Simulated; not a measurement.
# CaEu3 (P6_3/mmc): the equilibrium volume, part 3 of 3

Aim: the volume at which the pressure of CaEu3 (P6_3/mmc) vanishes.

DFT PBEsol, scalar-relativistic, plane waves, PAW. Earlier steps stand in the parts before.

## 4. Relaxing cell and atoms once more, on the mesh of the new cell

Contents of input.yaml:

```yaml
crystal:
  lattice:
    - [7.6511696616, 0.0, 0.0]
    - [-3.8255848308, 6.6261072956, 0.0]
    - [0.0, 0.0, 6.1636402895]
  atoms:
    - { symbol: Ca, position: [0.6666666667, 0.3333333333, 0.25], spin: 0.26 }
    - { symbol: Ca, position: [0.3333333333, 0.6666666667, 0.75], spin: 0.26 }
    - { symbol: Eu, position: [0.3321641506, 0.1660820753, 0.75], spin: 7.87 }
    - { symbol: Eu, position: [0.8339179247, 0.1660820753, 0.75], spin: 7.87 }
    - { symbol: Eu, position: [0.8339179247, 0.6678358494, 0.75], spin: 7.87 }
    - { symbol: Eu, position: [0.6678358494, 0.8339179247, 0.25], spin: 7.87 }
    - { symbol: Eu, position: [0.1660820753, 0.8339179247, 0.25], spin: 7.87 }
    - { symbol: Eu, position: [0.1660820753, 0.3321641506, 0.25], spin: 7.87 }
basis:
  ecutwfc: 420
kpoints:
  mp_grid: { grid: [6, 6, 6] }
hamiltonian:
  xc: pbesol
scf:
  occupations: { method: gaussian, width: 0.05 }
  lower_state_search: "off"
output:
  forces: true
  stress: true
  eigenvalues: true
  populations: true
magnetization:
  spin_polarized: true
relax:
  adjacent_minimum: "off"
  f_tol: 0.005
  max_steps: 80
  cell: { stress_tol: 0.05 }
```

Run with:

```bash
dft run input.yaml --threads 8 --pin off --max-ram 14336MiB --backend cpu --events-out ev --progress --plain --runs-dir out
```

The log of the run:

```text
Warning: RAYON_NUM_THREADS=8 ignored (pool sized by the plan → 8); use --threads N
Eu: projections on atomic orbitals take those of the free atom [Kr 4d10] 4f7 5s2 5p6 5d0 6s2, of charge +0.00 (hamiltonian.pseudopotentials.projection_atoms); the dataset's partial waves leave at most 1.0e-3 of an orbital's norm unspanned inside its sphere
[... 7 set-up lines as earlier in the session ...]
Crystal: 8 atoms, lattice volume = 312.481 Å³
Basis set: ecut = 420 eV, 6171 PW (Γ), exchange–correlation on 108×108×90 points (8 copies of the dense FFT grid, shifted against one another)
Bands: 102, of which v1, the nominal top of the filled ones, is band 61 counted from 1 (60 counted from 0)
[... 1 set-up line as earlier in the session ...]
Space group: P63/mmc (ITA 194), of the structure as read, at distance tolerance 6.8e-5 Å
Magnetic group: BNS 194.263 (UNI 1493), of the structure as read, at distance tolerance 6.8e-5 Å
k-points: 28 of 216
[... 8 set-up lines as earlier in the session ...]
Starting moments: Σ|m| = 47.74 μB on 8 of 8 sites
[... 2 set-up lines as earlier in the session ...]
SCF iter   1: F=—  HF=-55563.010316 eV  |F-HF|=—  |Δ(HF+E_count)|=         —  Δρ=2.62e-1 (↑2.62e-1 ↓1.94e-1)  dr2=1.62e1  dr2_m=1.48e2  M=49.786 μB ∫|m|=49.786 μB  β_m=0.30  ethr=3.10e-3  ⟨swp⟩=8.1  Hψ=25625  notcnv=0  defer=3
preconditioner: auto → Kerker (q_TF=auto, 2.332 Å⁻¹)  [metal: Δε(μ)=0.005 eV  Ē_g=7.185 eV  σ=0.050 eV  W_gap=0.06  n_scr=70 (ndim 8)  ℏωp=18.3 eV  f_vac=0.000  D(μ)=12.67/eV (n_scr^D=118)]
spin=Collinear: Kerker preconditioning applied to the charge; magnetization (m = ρ↑ − ρ↓) channel mixes plain (no charge-response kernel on spin).
SCF iter   2: F=—  HF=-55567.576729 eV  |F-HF|=—  |Δ(HF+E_count)|=    4.57e0  Δρ=1.65e-1 (↑1.65e-1 ↓1.38e-1)  dr2=3.25e0  dr2_m=6.55e1  M=48.599 μB ∫|m|=48.599 μB  β_m=0.30  ethr=3.10e-3  ⟨swp⟩=4.1  Hψ=14702  notcnv=0  defer=563
SCF iter   3: F=—  HF=-55570.624453 eV  |F-HF|=—  |Δ(HF+E_count)|=    3.05e0  Δρ=9.93e-2 (↑8.74e-2 ↓9.93e-2)  dr2=3.98e-1  dr2_m=2.49e1  M=47.488 μB ∫|m|=47.488 μB  β_m=0.30  ethr=2.67e-3  ⟨swp⟩=5.9  Hψ=17342  notcnv=0  defer=614
SCF iter   4: F=—  HF=-55574.027152 eV  |F-HF|=—  |Δ(HF+E_count)|=    3.40e0  Δρ=1.14e-1 (↑1.14e-1 ↓6.74e-2)  dr2=6.75e0  dr2_m=2.33e1  M=48.026 μB ∫|m|=48.026 μB  β_m=0.30  ethr=3.27e-4  ⟨swp⟩=6.5  Hψ=21104  notcnv=0  defer=622
SCF iter   5: F=—  HF=-55573.085071 eV  |F-HF|=—  |Δ(HF+E_count)|=   9.42e-1  Δρ=4.93e-2 (↑4.90e-2 ↓4.93e-2)  dr2=5.12e-3  dr2_m=6.92e0  M=47.057 μB ∫|m|=47.057 μB  β_m=0.30  ethr=3.27e-4  ⟨swp⟩=7.5  Hψ=22211  notcnv=0  defer=669
SCF iter   6: F=—  HF=-55573.452098 eV  |F-HF|=—  |Δ(HF+E_count)|=   3.67e-1  Δρ=3.50e-2 (↑3.26e-2 ↓3.50e-2)  dr2=2.38e-2  dr2_m=3.27e0  M=46.788 μB ∫|m|=46.788 μB  β_m=0.30  ethr=4.19e-6  ⟨swp⟩=4.6  Hψ=14451  notcnv=0  defer=656
Mixer restart at iter 6: flushing history
spin-set hold released at iteration 6 (site moments contracting): the magnetisation degrees of freedom join the quasi-Newton model from the next iteration; the mixer history was flushed
SCF iter   7: F=—  HF=-55573.640049 eV  |F-HF|=—  |Δ(HF+E_count)|=   1.88e-1  Δρ=2.48e-2 (↑2.42e-2 ↓2.48e-2)  dr2=6.38e-3  dr2_m=1.71e0  M=46.648 μB ∫|m|=46.648 μB  β_m=0.65  ethr=4.19e-6  ⟨swp⟩=3.6  Hψ=11620  notcnv=0  defer=645
SCF iter   8: F=—  HF=-55573.933851 eV  |F-HF|=—  |Δ(HF+E_count)|=   2.94e-1  Δρ=1.90e-2 (↑1.90e-2 ↓1.57e-3)  dr2=9.83e-1  dr2_m=2.79e-1  M=45.665 μB ∫|m|=45.665 μB  β_m=0.40  ethr=4.19e-6  ⟨swp⟩=6.1  Hψ=18334  notcnv=0  defer=655
SCF iter   9: F=—  HF=-55573.850129 eV  |F-HF|=—  |Δ(HF+E_count)|=   8.37e-2  Δρ=2.40e-3 (↑2.40e-3 ↓6.71e-4)  dr2=2.42e-2  dr2_m=4.73e-3  M=46.158 μB ∫|m|=46.158 μB  β_m=0.55  ethr=4.19e-6  ⟨swp⟩=5.1  Hψ=14364  notcnv=0  defer=661
[... 5 lines left out ...]
SCF iter  15: F=—  HF=-55573.851527 eV  |F-HF|=—  |Δ(HF+E_count)|=   1.27e-4  Δρ=3.85e-6 (↑3.85e-6 ↓1.99e-6)  dr2=7.49e-8  dr2_m=1.42e-8  M=45.923 μB ∫|m|=45.923 μB  β_m=0.90  ethr=8.20e-11  ⟨swp⟩=17.0  Hψ=44271  notcnv=0
iter 16 did not close the SCF: its close was put off until two iterations running show no level that it waits for move by more than its bar (scf_convergence_deferred on its scf_iter line)
SCF iter  16: F=-55573.851527 eV  HF=-55573.851527 eV  |F-HF|=1.59e-8  |Δ(HF+E_count)|=   4.41e-8  Δρ=3.02e-6 (↑3.02e-6 ↓5.33e-7)  dr2=2.59e-8  dr2_m=7.00e-9  M=45.923 μB ∫|m|=45.923 μB  β_m=0.95  ethr=6.14e-11  ⟨swp⟩=2.9  Hψ=17490  notcnv=0
SCF iter  17: F=-55573.851527 eV  HF=-55573.851527 eV  |F-HF|=5.09e-10  |Δ(HF+E_count)|=   3.85e-9  Δρ=5.76e-7 (↑5.76e-7 ↓2.57e-7)  dr2=8.50e-10  dr2_m=3.90e-10  M=45.923 μB ∫|m|=45.923 μB  ethr=2.12e-11  ⟨swp⟩=1.6  Hψ=14033  notcnv=0
SCF 1 converged in 17 iterations: F = -55573.851527 eV  dr2 = 8.50e-10
relax step   1: F+E_penalty+E_count = -55573.85152657 eV  Δ(F+E_penalty+E_count) = +0.000e0 eV  max|allowed force component| = 6.360e-4 eV/Å  Δτ_max = 0.0000 Å  P = -0.026 GPa  Ω = 312.481 Å³  (17 SCF iters, dr2 threshold 1.00e-7 eV, accepted)
Initial density: handed on by an earlier stage of this run
Starting moments: Σ|m| = 47.74 μB on 8 of 8 sites; this step starts from the density that it was given
Initial wavefunctions: pseudopotential atomic-orbital guess (no wavefunctions were taken with the density)
iter 1 solved again at ethr=2.25e-6 eV; its pass at ethr=3.10e-3 eV (dr2=2.75e-3 eV) is discarded
SCF iter   1: F=—  HF=-55573.851657 eV  |F-HF|=—  |Δ(HF+E_count)|=         —  Δρ=1.99e-6 (↑1.99e-6 ↓1.20e-6)  dr2=1.56e-8  dr2_m=4.99e-9  M=45.923 μB ∫|m|=45.923 μB  β_m=0.30  ethr=2.25e-6  ⟨swp⟩=4.5  Hψ=47834  notcnv=0
eigensolver tolerance schedule: the retry pair's looser diagonalisation over-reported the residual by 175773.73 of it (diagonalisation noise at an unbounded share of the residual, at the tolerance the schedule requests for it); recorded, not acted on — ethr = c·dr2/N_el stays at c = 1.0e-1
preconditioner: auto → Kerker (q_TF=auto, 2.332 Å⁻¹)  [metal: Δε(μ)=0.005 eV  Ē_g=7.638 eV  σ=0.050 eV  W_gap=0.06  n_scr=70 (ndim 8)  ℏωp=18.3 eV  f_vac=0.000  D(μ)=13.74/eV (n_scr^D=130)]
spin=Collinear: Kerker preconditioning applied to the charge; magnetization (m = ρ↑ − ρ↓) channel mixes plain (no charge-response kernel on spin).
SCF iter   2: F=—  HF=-55573.851527 eV  |F-HF|=—  |Δ(HF+E_count)|=   1.30e-4  Δρ=3.28e-6 (↑3.28e-6 ↓3.60e-7)  dr2=2.45e-8  dr2_m=8.99e-9  M=45.923 μB ∫|m|=45.923 μB  β_m=0.30  ethr=1.28e-11  ⟨swp⟩=5.4  Hψ=17528  notcnv=0
SCF iter   3: F=—  HF=-55573.851527 eV  |F-HF|=—  |Δ(HF+E_count)|=   3.01e-9  Δρ=6.24e-7 (↑6.24e-7 ↓3.23e-7)  dr2=7.69e-10  dr2_m=5.29e-10  M=45.923 μB ∫|m|=45.923 μB  β_m=0.31  ethr=1.28e-11  ⟨swp⟩=1.5  Hψ=6849  notcnv=0
SCF iter   4: F=—  HF=-55573.851527 eV  |F-HF|=—  |Δ(HF+E_count)|=  1.96e-10  Δρ=5.24e-7 (↑5.24e-7 ↓2.53e-7)  dr2=5.39e-10  dr2_m=3.62e-10  M=45.923 μB ∫|m|=45.923 μB  β_m=0.66  ethr=1.00e-12  ⟨swp⟩=1.6  Hψ=5832  notcnv=0
SCF iter   5: F=-55573.851527 eV  HF=-55573.851527 eV  |F-HF|=2.18e-11  |Δ(HF+E_count)|=  5.75e-10  Δρ=9.86e-8 (↑9.86e-8 ↓5.84e-8)  dr2=2.84e-11  dr2_m=8.92e-12  M=45.923 μB ∫|m|=45.923 μB  ethr=1.00e-12  ⟨swp⟩=6.4  Hψ=28675  notcnv=0
SCF 2 converged in 5 iterations: F = -55573.851527 eV  dr2 = 2.84e-11
relax step   2: F+E_penalty+E_count = -55573.85152657 eV  Δ(F+E_penalty+E_count) = -1.084e-9 eV  max|allowed force component| = 6.340e-4 eV/Å  Δτ_max = 0.0000 Å  P = -0.026 GPa  Ω = 312.481 Å³  stress off target by 2.80e-2 GPa  SCF on the basis re-selected at this cell (its energy is not comparable with the rows above)  (5 SCF iters)
basis re-selected at this cell: Δ(F+E_penalty+E_count) = -1.084e-9 eV, ΔP = +0.000 GPa vs the last step (what re-selecting the basis moved, of the pressure what is left beyond the Pulay correction that the steps carried, after the strain that the cell walked since its last selection, with what the two solves' SCF thresholds leave and, on support functions, any second-order correction that the steps lacked; it is no measure of the basis error at this ecutwfc). This SCF's stress stands 2.80e-2 GPa from its target on what of the cell is left free (relax.cell.stress_tol is 5.00e-2 GPa) and its largest allowed force component is 6.34e-4 eV/Å (relax.f_tol is 5.00e-3 eV/Å): within both
SCF converged after 5 iterations
Magnetization: 45.9232 μB (83.9616 up, 38.0384 down)
Absolute magnetization: 45.9233 μB (∫|ρ↑−ρ↓|, with the PAW one-centre terms)
Spin contamination: 0.0387 ħ² per cell (⟨S²⟩ above its minimum at these occupations)
Per-site moments (μB) at R_I (Å): [(0.2361658141334148, 1.5658852113014194), (0.23616581413341664, 1.5658852113014194), (7.156275774403223, 1.5621620430864471), (7.156275774403221, 1.5621620430864471), (7.156275774403214, 1.5621620430864471), (7.156275774403222, 1.5621620430864471), (7.156275774403218, 1.5621620430864471), (7.156275774403215, 1.5621620430864471)]
Free energy (F): -55573.851527 eV
Harris-Foulkes:  -55573.851527 eV  (|F-HF|=2.18e-11)
Internal energy: -55573.834350 eV  (E = F + TS)
E sigma→0 (E₀):  -55573.842938 eV
Entropy (-TS):   -0.017177 eV (-2.147 meV/atom)
Fermi energy:    8.686337 eV
--- Per-component energies (eV) ---
  E_band       = -578.546777
  E_kinetic    = 2666.284359
  E_local      = -14572.854648  (includes V_loc(G=0)·N_el)
  E_nonlocal   = 2975.045782
  E_hartree    = 5684.585430
  E_xc         = -1323.466839
  E_vxc        = -1549.662223  (∫ρ·V_xc dr)
  E_paw        = -39392.012135  (= ΣΔE_a)
  E_vpaw       = -1466.531248  (= ΣTr[D̂ρ^β])
  E_aug_tail   = -0.000012  (compensation charges beyond the density's cutoff)
  E_ewald      = -11615.174862
  E_core_change = 3.758575  (= ΣΔE_core)
  E_smearing   = -0.017177  (= −TS)
  E_closure    = 0.000000  (closes the sum)
  Σ components = -55573.851527   (vs F -55573.851527, Δ=0.00e0)
--- Forces (eV/Å), atoms counted from 1 ---
  atom   1  Ca     0.00000000    -0.00000000     0.00000000
  atom   2  Ca     0.00000000     0.00000000     0.00000000
  atom   3  Eu    -0.00054905    -0.00031699     0.00000000
  atom   4  Eu     0.00054905    -0.00031699     0.00000000
  atom   5  Eu     0.00000000     0.00063398     0.00000000
  atom   6  Eu     0.00054905     0.00031699     0.00000000
  atom   7  Eu    -0.00054905     0.00031699     0.00000000
  atom   8  Eu     0.00000000    -0.00063398     0.00000000
  max |Σ_I F_I| component: 7.01e-18 eV/Å
--- Stress (GPa, compression-positive) ---
       -0.028044      -0.000000       0.000000
        0.000000      -0.028044       0.000000
        0.000000       0.000000      -0.023129
  P = ⅓ Tr σ = -0.0264 GPa (-0.264 kbar)
--- Band table (eV; the first three rows and the last of 56) ---
  k-point 0 ↑: bands = ["-32.8092", "-32.7770", "-32.7770", "-32.7740", "-32.7610", "-32.7610", "-32.7032", "-32.7005", "-13.8108", "-13.8063", "-13.8058", "-13.8058", "-13.8015", "-13.8015", "-11.8245", "-11.7789", "-11.7271", "-11.6492", "-11.6492", "-11.6374", "-11.6374", "-11.6300", "-11.6300", "-11.5171", "-11.4454", "-11.4454", "-11.3947", "-11.3947", "-11.3831", "-11.3815", "-11.3815", "-11.3794", "4.1991", "6.9014", "7.1038", "7.1219", "7.1219", "7.5572", "7.6759", "7.7683", "7.7683", "8.1165", "8.1165", "8.1565", "8.1618", "8.1770", "8.1835", "8.1835", "8.1890", "8.1890", "8.1980", "8.1980", "8.2019", "8.2110", "8.2128", "8.2128", "8.2150", "8.2150", "8.2164", "8.2184", "8.2184", "8.2215", "8.2317", "8.2317", "8.2452", "8.2703", "8.2703", "8.2950", "8.2950", "8.2999", "8.2999", "8.3041", "8.3068", "8.3223", "8.3223", "8.3228", "8.3243", "8.3305", "8.3305", "8.3395", "8.3395", "8.3510", "8.3608", "8.4599", "8.4599", "8.6346", "8.6346", "8.9406", "9.3075", "9.7713", "10.1202", "10.1202", "10.2800", "10.5328", "10.5328", "10.6779", "10.6779", "10.7791", "10.7791", "10.7971", "10.8833", "11.2214"]
  k-point 1 ↑: bands = ["-32.8067", "-32.7761", "-32.7759", "-32.7759", "-32.7621", "-32.7621", "-32.7033", "-32.7008", "-13.8102", "-13.8065", "-13.8058", "-13.8058", "-13.8021", "-13.8021", "-11.8208", "-11.7881", "-11.6992", "-11.6989", "-11.6989", "-11.6503", "-11.6503", "-11.5713", "-11.5713", "-11.5081", "-11.4414", "-11.4414", "-11.4081", "-11.3951", "-11.3951", "-11.3888", "-11.3793", "-11.3793", "4.3578", "6.7356", "6.9711", "7.1111", "7.1111", "7.4819", "7.7249", "7.7249", "7.8877", "8.1441", "8.1512", "8.1512", "8.1555", "8.1794", "8.1848", "8.1848", "8.1885", "8.1885", "8.1938", "8.1938", "8.2011", "8.2050", "8.2050", "8.2094", "8.2094", "8.2094", "8.2135", "8.2135", "8.2143", "8.2220", "8.2328", "8.2475", "8.2475", "8.2736", "8.2736", "8.2740", "8.2740", "8.2880", "8.3116", "8.3116", "8.3195", "8.3195", "8.3196", "8.3222", "8.3388", "8.3388", "8.3503", "8.3512", "8.3589", "8.3589", "8.3804", "8.5757", "8.5757", "8.6238", "8.6238", "8.8506", "9.2946", "9.9225", "10.1626", "10.1626", "10.4056", "10.4056", "10.4404", "10.6517", "10.6961", "10.6961", "10.7396", "10.7396", "10.7553", "11.1112"]
  k-point 2 ↑: bands = ["-32.8000", "-32.7823", "-32.7729", "-32.7729", "-32.7650", "-32.7650", "-32.7031", "-32.7016", "-13.8089", "-13.8070", "-13.8056", "-13.8056", "-13.8034", "-13.8034", "-11.8121", "-11.7972", "-11.7261", "-11.7261", "-11.6906", "-11.6906", "-11.6383", "-11.5013", "-11.5013", "-11.4832", "-11.4741", "-11.4392", "-11.4392", "-11.4143", "-11.3951", "-11.3951", "-11.3804", "-11.3804", "4.8090", "6.2016", "6.8887", "7.1545", "7.1545", "7.2549", "7.5543", "7.5543", "8.0991", "8.1311", "8.1466", "8.1606", "8.1606", "8.1653", "8.1653", "8.1686", "8.1920", "8.1920", "8.1924", "8.1924", "8.2021", "8.2036", "8.2036", "8.2090", "8.2090", "8.2166", "8.2188", "8.2223", "8.2247", "8.2259", "8.2259", "8.2502", "8.2502", "8.2659", "8.2659", "8.2659", "8.2812", "8.2812", "8.3048", "8.3048", "8.3215", "8.3288", "8.3288", "8.3298", "8.3365", "8.3398", "8.3398", "8.3475", "8.3598", "8.3598", "8.6328", "8.7604", "8.7604", "8.8348", "8.8573", "8.8573", "9.3803", "10.0091", "10.1003", "10.1003", "10.1201", "10.1201", "10.3541", "10.4811", "10.5996", "10.5996", "10.8357", "10.8357", "10.9022", "11.1115"]
  k-point 27 ↓: bands = ["-32.6185", "-32.6185", "-29.6528", "-29.6528", "-29.6517", "-29.6517", "-29.6385", "-29.6385", "-13.7150", "-13.7150", "-13.7106", "-13.7106", "-13.7104", "-13.7104", "-9.3602", "-9.3602", "-9.3410", "-9.3410", "-9.3329", "-9.3329", "-9.1805", "-9.1805", "-9.1440", "-9.1440", "-9.0712", "-9.0712", "-9.0668", "-9.0668", "-8.9974", "-8.9974", "-8.9855", "-8.9855", "7.4552", "7.4552", "7.5329", "7.5329", "7.7554", "7.7554", "9.2165", "9.2165", "9.3519", "9.3519", "9.9120", "9.9120", "9.9605", "9.9605", "10.0679", "10.0679", "10.0856", "10.0856", "10.6655", "10.6655", "10.7633", "10.7633", "10.7754", "10.7754", "11.8421", "11.8421", "11.9453", "11.9453", "11.9817", "11.9817", "12.1344", "12.1344", "12.6191", "12.6191", "12.7040", "12.7040", "12.7291", "12.7291", "12.7527", "12.7527", "12.7912", "12.7912", "12.8854", "12.8854", "12.9206", "12.9206", "12.9334", "12.9334", "12.9486", "12.9486", "12.9714", "12.9714", "12.9807", "12.9807", "13.0104", "13.0104", "13.0147", "13.0147", "13.0272", "13.0272", "13.0307", "13.0307", "13.0638", "13.0638", "13.0654", "13.0654", "13.1630", "13.1630", "13.2328", "13.2328"]
--- Relaxed structure (1 steps of the walk, 1 accepted, 1 SCFs on fresh bases) ---
  F+E_penalty+E_count = -55573.85152657 eV   max|allowed force component| = 6.340e-4 eV/Å   (the final SCF, on the basis selected at the relaxed cell)
  cell:  # Å, volume = 312.4810 Å³
    - [7.651169661594003, 0.0, 0.0]
    - [-3.8255848307970015, 6.626107295605193, 0.0]
    - [0.0, 0.0, 6.1636402895]
  atoms:
    - { symbol: Ca, position: [0.6666666666666667, 0.3333333333333333, 0.24999999999999997] }
    - { symbol: Ca, position: [0.3333333333333333, 0.6666666666666667, 0.7499999999999999] }
    - { symbol: Eu, position: [0.33216415060000004, 0.1660820753, 0.7499999999999999] }
    - { symbol: Eu, position: [0.8339179247000001, 0.1660820753, 0.7499999999999999] }
    - { symbol: Eu, position: [0.8339179247000001, 0.6678358494, 0.7499999999999999] }
    - { symbol: Eu, position: [0.6678358494, 0.8339179247, 0.24999999999999997] }
    - { symbol: Eu, position: [0.16608207529999996, 0.8339179247, 0.24999999999999997] }
    - { symbol: Eu, position: [0.1660820753, 0.3321641506, 0.24999999999999997] }
--- Löwdin populations: 8 sites ---
  site symbol       q [e]    m [muB]
     0     Ca      8.6792     0.0105
     1     Ca      8.6792     0.0105
     2     Eu     17.3241     7.5957
     3     Eu     17.3241     7.5957
     4     Eu     17.3241     7.5957
     5     Eu     17.3241     7.5957
     6     Eu     17.3241     7.5957
     7     Eu     17.3241     7.5957
  spilling = 0.005715 (of n_electrons = 122.000000)
```

Wall time 65 s (8 threads of Arm Neoverse V2, shared host); peak memory 2.2 GiB.

The steps of the relaxation:

```csv
step,energy from step 1 (meV/atom),largest force component (eV/Å),pressure (GPa),volume (Å³/atom)
1,0.0,0.001,-0.03,39.060
2,0.0,0.001,-0.03,39.060
```

Step 1 is the start. Step 2 repeats the geometry before it on a plane-wave basis chosen anew for the final cell, which leaves the energy as it was. The run keeps the 24 symmetry operations that it found, so it can't reach a distortion that breaks them.

In short: volume 39.060 Å³/atom, pressure -0.03 GPa, a metal on this mesh, spin moments in the atoms' spheres Ca 0.24; Eu 7.16 μB.

## 5. The way to zero pressure

```csv
step,level,mesh,relaxed,volume (Å³/atom),pressure (GPa)
2,PBEsol,3×3×4,nothing,44.609,-1.73
3,PBEsol,6×6×6,all,39.060,-0.03
4,PBEsol,6×6×6,all,39.060,-0.03
```

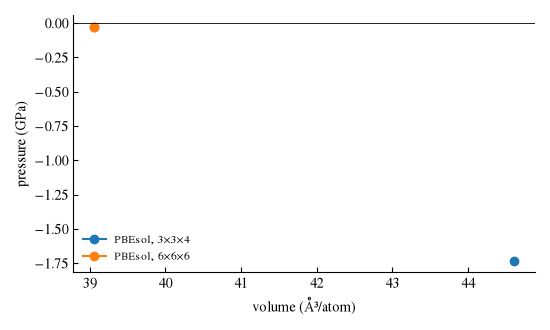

Pressure against volume, run by run.

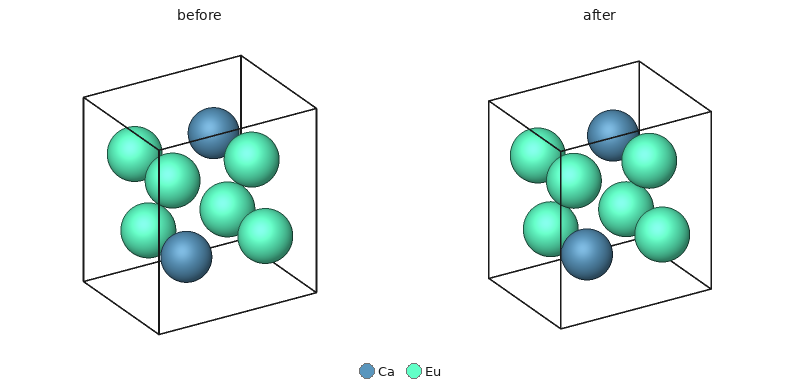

Before and after, drawn at the same scale.

The cell before and after:

| cell as typed | before | after | change |
| --- | --- | --- | --- |
| a (Å) | 8.025 | 7.651 | -4.7 % |
| b (Å) | 8.025 | 7.651 | -4.7 % |
| c (Å) | 6.399 | 6.164 | -3.7 % |
| volume (Å³/atom) | 44.609 | 39.060 | -12.4 % |
| shortest distance (Å) | 3.945 | 3.787 | -4.0 % |
| space group | P6_3/mmc | P6_3/mmc | same |

## 6. Outcome

This closing draws on all 3 parts. Changes of volume or cell count from the first structure of part 1.

| quantity | value |
| --- | --- |
| volume | 39.060 Å³/atom |
| pressure | -0.03 GPa |
| conventional cell | a = 7.651 Å, b = 7.651 Å, c = 6.164 Å, α = 90.00°, β = 90.00°, γ = 120.00° |
| gap on the mesh | none (metal) |
| spin moments in spheres | Ca 0.24; Eu 7.16 μB |

From the first run shown, the volume went from 44.61 to 39.06 Å³/atom (-12.4 %) in 3 runs, where the pressure is zero within 0.03 GPa. No U acts on the 4f shell, so its levels can lie too near the Fermi level. Spin–orbit coupling is left out, though the cell holds Eu; it splits the 4f levels.
